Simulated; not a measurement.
## Run report: MoS$_{2}$, single-point calculation

System: MoS$_{2}$ (R-3m, 3 atoms in the cell).
Method: DFT PBE+U, scalar-relativistic, plane waves, PAW, Ueff = 8 eV on Mo atom 1 d, spin-polarised.

The structure derives from an entry of the Crystallography Open Database. It belongs to a series of runs on one base structure; here: from atoms, default search. Figures and captions count atoms from 1; the log counts them from 0 in places.

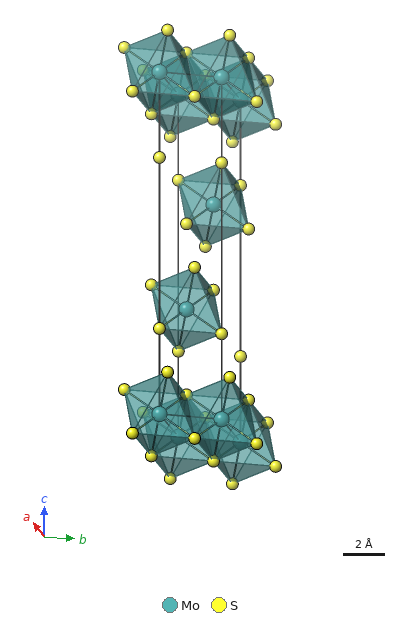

Fig. 1: The input geometry (polyhedral view of the cell 3 times as large as that of the calculation, set on its symmetry axes, seen at an oblique angle; polyhedra are completed across the faces of the cell). An atom can appear more than once, as a periodic image.

### Input file
```yaml
crystal:
  lattice:
    - [1.58550029, 0.91538902, 6.11499825]
    - [-1.58550029, 0.91538902, 6.11499825]
    - [0.0, -1.83077804, 6.11499825]
  atoms:
    - { symbol: Mo, position: [0.0, 0.0, 0.0], spin: 2.0 }
    - { symbol: S, position: [0.75, 0.75, 0.75] }
    - { symbol: S, position: [0.25, 0.25, 0.25] }
basis:
  ecutwfc: 420
  ecutrho_ratio: 4
kpoints:
  mp_grid: { grid: [7, 7, 7] }
hamiltonian:
  xc: pbe
  hubbard: { sites: [{ site: 0, l: d, u_eff: 8.0 }] }
scf:
  occupations: { method: gaussian, width: 0.05 }
output:
  forces: true
  stress: true
  eigenvalues: true
  populations: true
  hubbard: { sites: [{ site: 0, l: d }] }
  write_density: true
  write_potential: true
  elf: true
  volumetric_format: npy
magnetization:
  spin_polarized: true
```

Command:
```bash
dft run input.yaml --threads 2 --pin off --max-ram 3072MiB --backend cpu --events-out ev --progress --plain --runs-dir out
```

### Log
```
basis.fft_grid_basis auto: the FFT boxes are laid along the combinations [[1, -1, 0], [0, 1, 0], [0, -1, 1]] of the cell's own vectors, 3.171, 6.383 and 3.171 Å long. The dense box has 24×45×24 points. Along the cell's own vectors, as sized, it would have 45×45×45, 3.52 times as many. Of the 12 symmetry operations that the crystal satisfies within crystal.symmetry.tolerance (time reversal apart; of a slab, those that keep its plane) the dense box along the cell's own vectors carries 12, and the one as laid loses 8 of those. basis.fft_grid_basis: typed keeps the cell's own vectors: state it where this run's energies or levels are differenced outside the engine with another run's, or held beside a run that keeps those vectors. Those combinations have planes normal to reciprocal vector 3, as the cell's own vectors have. Each planar average written beside output.write_density, output.write_potential has a row for each plane of the box: 24. The volumetric files lie along those combinations, not along the cell's own vectors: a cube or XSF file states them, and fields.json those of NumPy files.
Mo: projections on atomic orbitals take those of the free atom [Ar 3d10] 4s2 4p6 4d5 5s1, of charge +0.00 (hamiltonian.pseudopotentials.projection_atoms); the dataset's partial waves leave at most 6.0e-6 of an orbital's norm unspanned inside its sphere
S: projections on atomic orbitals take those of the free atom [Ne] 3s2 3p4, of charge +0.00 (hamiltonian.pseudopotentials.projection_atoms); the dataset's partial waves leave at most 1.6e-7 of an orbital's norm unspanned inside its sphere
Engine: dft, aarch64-unknown-linux-gnu
Pseudopotentials: kind: paw
Pseudopotential: Mo, paw, valence charge 14, recommended cutoff 420 eV (normal), Mo.paw
Pseudopotential: S, paw, valence charge 6, recommended cutoff 420 eV (normal), S.paw
Functional definition: PBE
  parameter kappa = 0.804
  parameter beta = 0.06672455060314922
  exchange = pbe_x(kappa = kappa, mu = beta*pi^2/3)
  correlation = pbe_c(beta = beta)
Crystal: 3 atoms, lattice volume = 53.250 Å³
Basis set: ecut = 420 eV, 1023 PW (Γ), FFT grids on a1−a2, a2, −a2+a3, exchange–correlation on 48×90×48 points (8 copies of the dense FFT grid, shifted against one another)
Bands: 18, of which v1, the nominal top of the filled ones, is band 13 counted from 1 (12 counted from 0)
Symmetry: 12 space group operations
Space group: R-3m (ITA 166), of the structure as read, at distance tolerance 3.8e-5 Å
Magnetic group: BNS 166.97 (UNI 1327), of the structure as read, at distance tolerance 3.8e-5 Å
k-points: 44 of 343
Non-local potential: Mo, projectors of the file, l = 0: 3, l = 1: 2, l = 2: 2, l = 3: 1
Non-local potential: S, projectors of the file, l = 0: 2, l = 1: 2, l = 2: 2
PAW form: soft (Blöchl's): semilocal exchange-correlation on the pseudo side does not see the compensation charge
PAW one-centre angular grid: Mo, 590 points (default); XC on 64 Gauss nodes
PAW one-centre angular grid: S, 110 points (default); XC on 64 Gauss nodes
Initial density: superposition of atomic densities (chi_scale 0.1, normalization cell)
Starting moments: Σ|m| = 2 μB on 1 of 3 sites
Initial wavefunctions: pseudopotential atomic-orbital guess
Functional: x = pbe(κ = 0.804, μ = 0.2195149727645171), c = pbe(β = 0.06672455060314922)
SCF iter   1: F=—  HF=-6753.486873 eV  |F-HF|=—  |Δ(HF+E_count)|=         —  Δρ=5.71e-2 (↑5.71e-2 ↓4.45e-2)  dr2=6.52e0  dr2_m=3.74e-1  M=1.829 μB ∫|m|=2.178 μB  β_m=0.30  ethr=3.10e-3  ⟨swp⟩=6.0  Hψ=8832  notcnv=0
preconditioner: auto → Kerker (q_TF=auto, 2.421 Å⁻¹)  [metal: Δε(μ)=0.020 eV  Ē_g=10.066 eV  σ=0.050 eV  W_gap=0.22  n_scr=16 (ndim 8)  ℏωp=21.6 eV  f_vac=0.002  D(μ)=1.89/eV (n_scr^D=16)]
spin=Collinear: Kerker preconditioning applied to the charge; magnetization (m = ρ↑ − ρ↓) channel mixes plain (no charge-response kernel on spin).
SCF iter   2: F=—  HF=-6752.772937 eV  |F-HF|=—  |Δ(HF+E_count)|=   7.14e-1  Δρ=3.29e-2 (↑2.78e-2 ↓3.29e-2)  dr2=1.63e0  dr2_m=1.74e-1  M=1.978 μB ∫|m|=2.509 μB  β_m=1.00  ethr=3.10e-3  ⟨swp⟩=3.0  Hψ=3568  notcnv=0  defer=52
SCF iter   3: F=—  HF=-6752.905391 eV  |F-HF|=—  |Δ(HF+E_count)|=   1.32e-1  Δρ=1.57e-2 (↑1.57e-2 ↓1.15e-2)  dr2=2.73e-1  dr2_m=5.36e-2  M=2.081 μB ∫|m|=2.988 μB  β_m=1.00  ethr=3.10e-3  ⟨swp⟩=2.4  Hψ=2932  notcnv=0  defer=53
SCF iter   4: F=—  HF=-6753.123292 eV  |F-HF|=—  |Δ(HF+E_count)|=   2.18e-1  Δρ=7.67e-3 (↑6.44e-3 ↓7.67e-3)  dr2=1.15e-1  dr2_m=2.83e-3  M=2.024 μB ∫|m|=3.101 μB  β_m=1.00  ethr=1.05e-3  ⟨swp⟩=3.1  Hψ=3439  notcnv=0  defer=60
SCF iter   5: F=—  HF=-6753.224850 eV  |F-HF|=—  |Δ(HF+E_count)|=   1.02e-1  Δρ=3.26e-3 (↑3.15e-3 ↓3.26e-3)  dr2=7.61e-3  dr2_m=3.46e-3  M=2.081 μB ∫|m|=3.209 μB  β_m=1.00  ethr=4.43e-4  ⟨swp⟩=2.2  Hψ=2530  notcnv=0  defer=60
SCF iter   6: F=—  HF=-6753.316094 eV  |F-HF|=—  |Δ(HF+E_count)|=   9.12e-2  Δρ=5.73e-3 (↑5.73e-3 ↓1.35e-3)  dr2=5.12e-2  dr2_m=3.10e-3  M=2.082 μB ∫|m|=3.314 μB  β_m=1.00  ethr=2.93e-5  ⟨swp⟩=2.1  Hψ=3300  notcnv=0  defer=58
SCF iter   7: F=—  HF=-6753.365831 eV  |F-HF|=—  |Δ(HF+E_count)|=   4.97e-2  Δρ=1.09e-3 (↑1.09e-3 ↓7.68e-4)  dr2=3.99e-4  dr2_m=2.33e-4  M=2.082 μB ∫|m|=3.332 μB  β_m=0.30  ethr=2.93e-5  ⟨swp⟩=2.2  Hψ=3192  notcnv=0  defer=56
Mixer restart at iter 7: flushing history
spin-set hold released at iteration 7 (site moments contracting): the magnetisation degrees of freedom join the quasi-Newton model from the next iteration; the mixer history was flushed
SCF iter   8: F=—  HF=-6753.401871 eV  |F-HF|=—  |Δ(HF+E_count)|=   3.60e-2  Δρ=1.84e-3 (↑1.84e-3 ↓7.41e-4)  dr2=1.24e-3  dr2_m=6.60e-4  M=2.082 μB ∫|m|=3.367 μB  β_m=0.57  ethr=1.53e-6  ⟨swp⟩=2.1  Hψ=2260  notcnv=0  defer=55
SCF iter   9: F=—  HF=-6753.467335 eV  |F-HF|=—  |Δ(HF+E_count)|=   6.55e-2  Δρ=1.55e-3 (↑1.55e-3 ↓7.50e-4)  dr2=8.84e-4  dr2_m=3.78e-4  M=2.086 μB ∫|m|=3.441 μB  β_m=0.68  ethr=1.53e-6  ⟨swp⟩=3.1  Hψ=3846  notcnv=0  defer=55
SCF iter  10: F=—  HF=-6753.471406 eV  |F-HF|=—  |Δ(HF+E_count)|=   4.07e-3  Δρ=7.97e-4 (↑7.97e-4 ↓2.75e-4)  dr2=7.29e-4  dr2_m=6.82e-5  M=2.093 μB ∫|m|=3.448 μB  β_m=0.84  ethr=1.53e-6  ⟨swp⟩=2.1  Hψ=3131  notcnv=0  defer=54
SCF iter  11: F=—  HF=-6753.471660 eV  |F-HF|=—  |Δ(HF+E_count)|=   2.55e-4  Δρ=2.10e-4 (↑2.10e-4 ↓1.08e-4)  dr2=2.65e-5  dr2_m=9.06e-6  M=2.097 μB ∫|m|=3.440 μB  β_m=0.92  ethr=1.53e-6  ⟨swp⟩=2.2  Hψ=2539  notcnv=0  defer=54
SCF iter  12: F=—  HF=-6753.471713 eV  |F-HF|=—  |Δ(HF+E_count)|=   5.31e-5  Δρ=6.71e-5 (↑6.17e-5 ↓6.71e-5)  dr2=2.00e-6  dr2_m=1.84e-6  M=2.099 μB ∫|m|=3.434 μB  β_m=0.96  ethr=1.02e-7  ⟨swp⟩=2.2  Hψ=2802  notcnv=0  defer=54
SCF iter  13: F=—  HF=-6753.471721 eV  |F-HF|=—  |Δ(HF+E_count)|=   7.18e-6  Δρ=3.85e-5 (↑3.85e-5 ↓9.90e-6)  dr2=1.39e-6  dr2_m=2.38e-7  M=2.099 μB ∫|m|=3.431 μB  β_m=0.98  ethr=7.68e-9  ⟨swp⟩=2.3  Hψ=2836  notcnv=0  defer=54
iter 14 did not close the SCF: its close was put off for a magnetic moment that had not settled (scf_convergence_deferred on its scf_iter line)
SCF iter  14: F=-6753.471721 eV  HF=-6753.471721 eV  |F-HF|=5.09e-8  |Δ(HF+E_count)|=   7.24e-7  Δρ=8.72e-6 (↑8.72e-6 ↓4.95e-6)  dr2=3.59e-8  dr2_m=1.63e-8  M=2.100 μB ∫|m|=3.430 μB  β_m=0.99  ethr=3.85e-10  ⟨swp⟩=10.8  Hψ=11902  notcnv=0
SCF iter  15: F=-6753.471721 eV  HF=-6753.471721 eV  |F-HF|=2.78e-9  |Δ(HF+E_count)|=   9.96e-8  Δρ=1.66e-6 (↑1.66e-6 ↓7.68e-7)  dr2=2.21e-9  dr2_m=3.58e-10  M=2.100 μB ∫|m|=3.429 μB  ethr=1.38e-10  ⟨swp⟩=6.1  Hψ=9303  notcnv=0
SCF 1 converged in 15 iterations: F = -6753.471721 eV  dr2 = 2.21e-9
  greatest PAW one-centre occupation: 0.999 electrons in one spin orbital (limit 2), on the Mo atom at site 0 (counted from 0), in its partial waves of l = 0
```

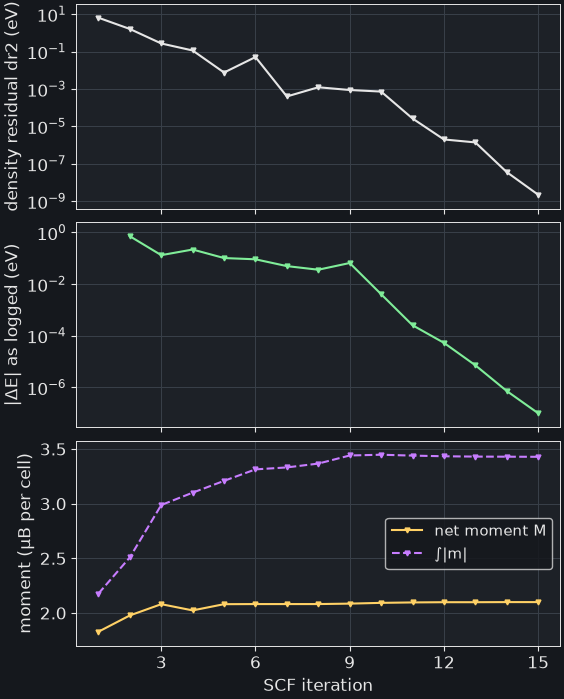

Fig. 2: Convergence of the self-consistent field: density residual dr2, size of the energy change and magnetic moment against the SCF iteration. The residual falls unevenly and jumps up by a factor of two or more 2 times on the way down. The net moment goes from 1.8 to 2.1 μB per cell.

```
SCF converged after 15 iterations
Magnetization: 2.0998 μB (14.0499 up, 11.9501 down)
Absolute magnetization: 3.4295 μB (∫|ρ↑−ρ↓|, with the PAW one-centre terms)
Spin contamination: 0.5472 ħ² per cell (⟨S²⟩ above its minimum at these occupations)
Per-site moments (μB) at R_I (Å): [(1.9812080632054585, 0.9838642517170558), (-0.27481340320793035, 0.9838642517170562), (-0.2748134032079302, 0.9838642517170558)]
Free energy (F): -6753.471721 eV
Harris-Foulkes:  -6753.471721 eV  (|F-HF|=2.78e-9)
Internal energy: -6753.469727 eV  (E = F + TS)
E sigma→0 (E₀):  -6753.470724 eV
Entropy (-TS):   -0.001994 eV (-0.665 meV/atom)
Fermi energy:    10.368747 eV
--- Per-component energies (eV) ---
  E_band       = -155.502811
  E_kinetic    = 666.964512
  E_local      = -1991.016067  (includes V_loc(G=0)·N_el)
  E_nonlocal   = 204.075139
  E_hartree    = 768.660619
  E_xc         = -381.062701
  E_vxc        = -408.245328  (∫ρ·V_xc dr)
  E_hubbard    = 5.689924  (on-site DFT+U / exact-exchange correction)
  E_vhub       = -8.440877  (the Hubbard potential's part of the band-sum identity)
  E_paw        = -4403.841138  (= ΣΔE_a)
  E_vpaw       = -156.163156  (= ΣTr[D̂ρ^β])
  E_aug_tail   = 0.000043  (compensation charges beyond the density's cutoff)
  E_ewald      = -1622.940059
  E_smearing   = -0.001994  (= −TS)
  E_closure    = 0.000000  (closes the sum)
  Σ components = -6753.471721   (vs F -6753.471721, Δ=0.00e0)
--- Forces (eV/Å), atoms counted from 1 ---
  atom   1  Mo     0.00000000     0.00000000     0.00000000
  atom   2  S      0.00000000    -0.00000000     2.19117432
  atom   3  S      0.00000000     0.00000000    -2.19117432
  max |Σ_I F_I| component: 2.31e-18 eV/Å
--- Stress (GPa, compression-positive) ---
       35.271800       0.000000       0.000000
        0.000000      35.271800      -0.000000
        0.000000      -0.000000      20.905734
  P = ⅓ Tr σ = 30.4831 GPa (304.831 kbar)
--- Band table (eV; the first three rows and the last of 88) ---
  k-point 0 ↑: bands = ["-50.7806", "-25.1054", "-24.8590", "-24.8590", "-3.8695", "-2.1314", "2.3016", "4.7672", "4.7672", "7.8018", "7.8018", "7.9530", "9.6080", "11.2036", "11.2036", "14.5410", "14.5410", "17.0609"]
  k-point 1 ↑: bands = ["-50.7691", "-25.0912", "-24.9418", "-24.8780", "-3.5348", "-2.1088", "2.7465", "4.2440", "5.1962", "7.1600", "7.3965", "7.9059", "9.9244", "10.5870", "11.3284", "13.7770", "14.3580", "18.3121"]
  k-point 2 ↑: bands = ["-50.7515", "-25.1179", "-25.0572", "-24.9187", "-2.7391", "-1.9571", "2.9549", "4.0950", "6.1481", "6.1867", "6.9189", "7.6753", "8.9507", "10.3409", "11.0049", "14.2040", "14.3297", "17.9774"]
  k-point 43 ↓: bands = ["-49.0970", "-23.3421", "-23.0510", "-22.9904", "-3.4607", "-2.6965", "6.4371", "6.7865", "8.1442", "8.7176", "9.2168", "10.2167", "13.9501", "14.8161", "14.9715", "15.0381", "15.5805", "18.6385"]
Occupation matrices written to [file]
--- Löwdin populations: 3 sites ---
  site symbol       q [e]    m [muB]
     0     Mo     13.4724     2.8766
     1      S      6.1774    -0.4010
     2      S      6.1774    -0.4010
  spilling = 0.006647 (of n_electrons = 26.000000)
--- Occupation matrices: 1 shell (run DFT+U table (all-electron-ortho-atomic); ε = 2.46e-3) ---
  Mo0 d_4D: site group D3d (-3m)
  Mo0 d_4D up     Tr n = 3.8945  λ = 0.542 0.542 0.912 0.950 0.950  [2× xz 0.38 Eg(1.00) | z2 1.00 A1g(1.00) | 2× x2-y2 0.38 Eg(1.00)]
  Mo0 d_4D dn     Tr n = 1.0607  λ = 0.104 0.104 0.108 0.372 0.372  [2× x2-y2 0.36 Eg(1.00) | z2 1.00 A1g(1.00) | 2× xz 0.36 Eg(1.00)]
  Tr n, λ and their labels are of the run-group-symmetrised matrices; stabiliser: 12 of 24 elements of G0×{1,Θ} (closed), max defect 4.0e-15 at τ = 5.2e-4
```

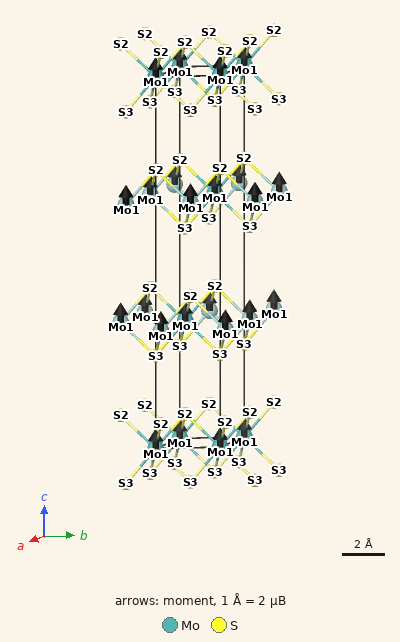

Fig. 3: Magnetic moments of the sites as black arrows (ball-and-stick view of the cell 3 times as large as that of the calculation, set on its symmetry axes, seen slightly off an axis; neighbours outside the cell are drawn fainter; atoms are numbered from 1 in the order of the input); small moments hardly show. The run is collinear, so the axis drawn is arbitrary. Site moments: Mo1 (1.98 μB); S2, S3 (−0.27 μB). They are counted near the atoms and needn't add up to the moment of the cell.

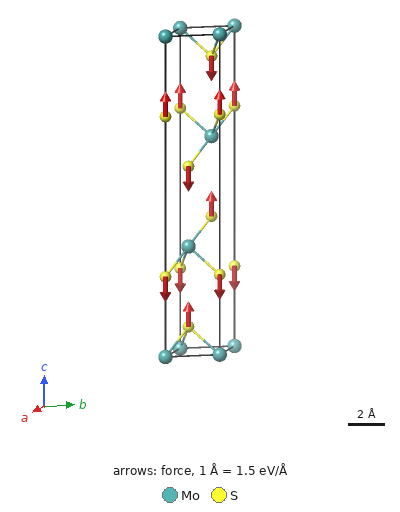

Fig. 4: Forces on the atoms as red arrows (ball-and-stick view of the cell 3 times as large as that of the calculation, set on its symmetry axes, seen slightly off an axis). The largest act on S2, S3 (2.19 eV/Å). Atoms are counted from 1 in the order of the input and aren't labelled in the picture. The geometry is not a stationary point of this energy.

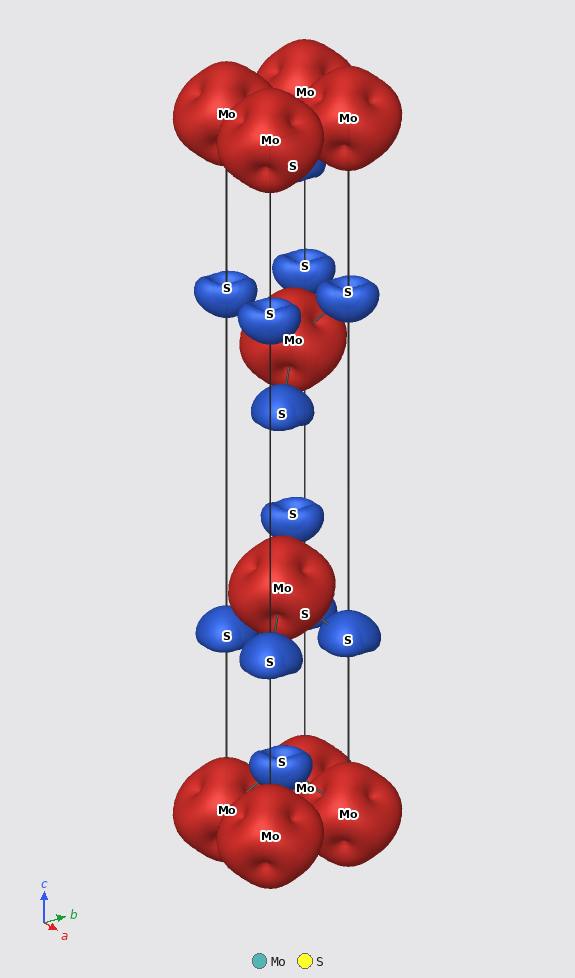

Fig. 5: Isosurfaces of the spin density at +0.08 (red) and −0.08 e/Å³ (blue), seen slightly off an axis. Sticks mark near contacts. The outline is the cell set on symmetry axes. The cell of the calculation (3 atoms) carries 2.1 μB net. The fields are those of the smooth PAW valence density.

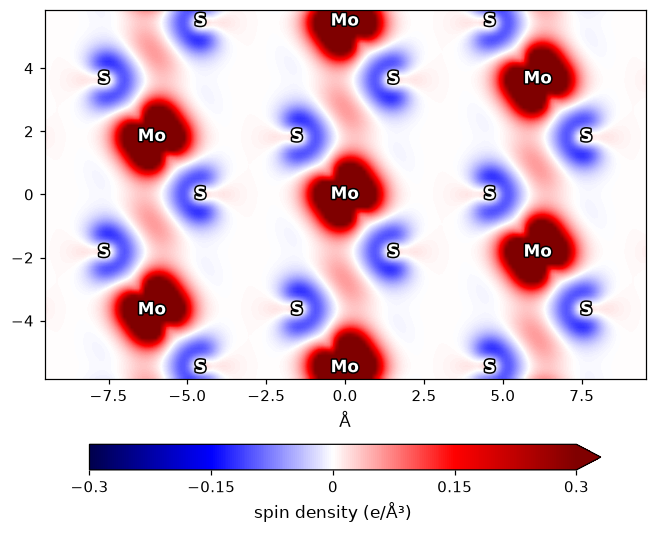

Fig. 6: Spin density on the (110) plane of the conventional cell. Atoms in the plane: Mo and S. The cell of the calculation (3 atoms) carries 2.1 μB net.

### Summary

```json
{"quantity": "outcome", "value": "converged"}
{"quantity": "space group (tolerance 0.01 Å)", "value": "R-3m (166)"}
{"quantity": "electrons treated", "value": "26"}
{"quantity": "free energy", "value": "−6753.4717 eV"}
{"quantity": "Fermi energy", "value": "10.369 eV"}
{"quantity": "gap on the k-point mesh", "value": "none (metallic)"}
{"quantity": "net moment of the cell", "value": "2.10 μB"}
{"quantity": "integrated absolute moment", "value": "3.43 μB"}
{"quantity": "pressure", "value": "30.48 GPa"}
{"quantity": "largest force (length of the vector)", "value": "2.191 eV/Å"}
{"quantity": "hardware", "value": "2 threads of Arm Neoverse V2, 112 GiB of memory available, shared host"}
{"quantity": "wall time", "value": "5.9 s (CPU time 11 s)"}
{"quantity": "peak memory", "value": "0.4 GiB"}
```

### Notes

The cell is under a pressure of 30 GPa at this level, so it is not at its equilibrium volume.
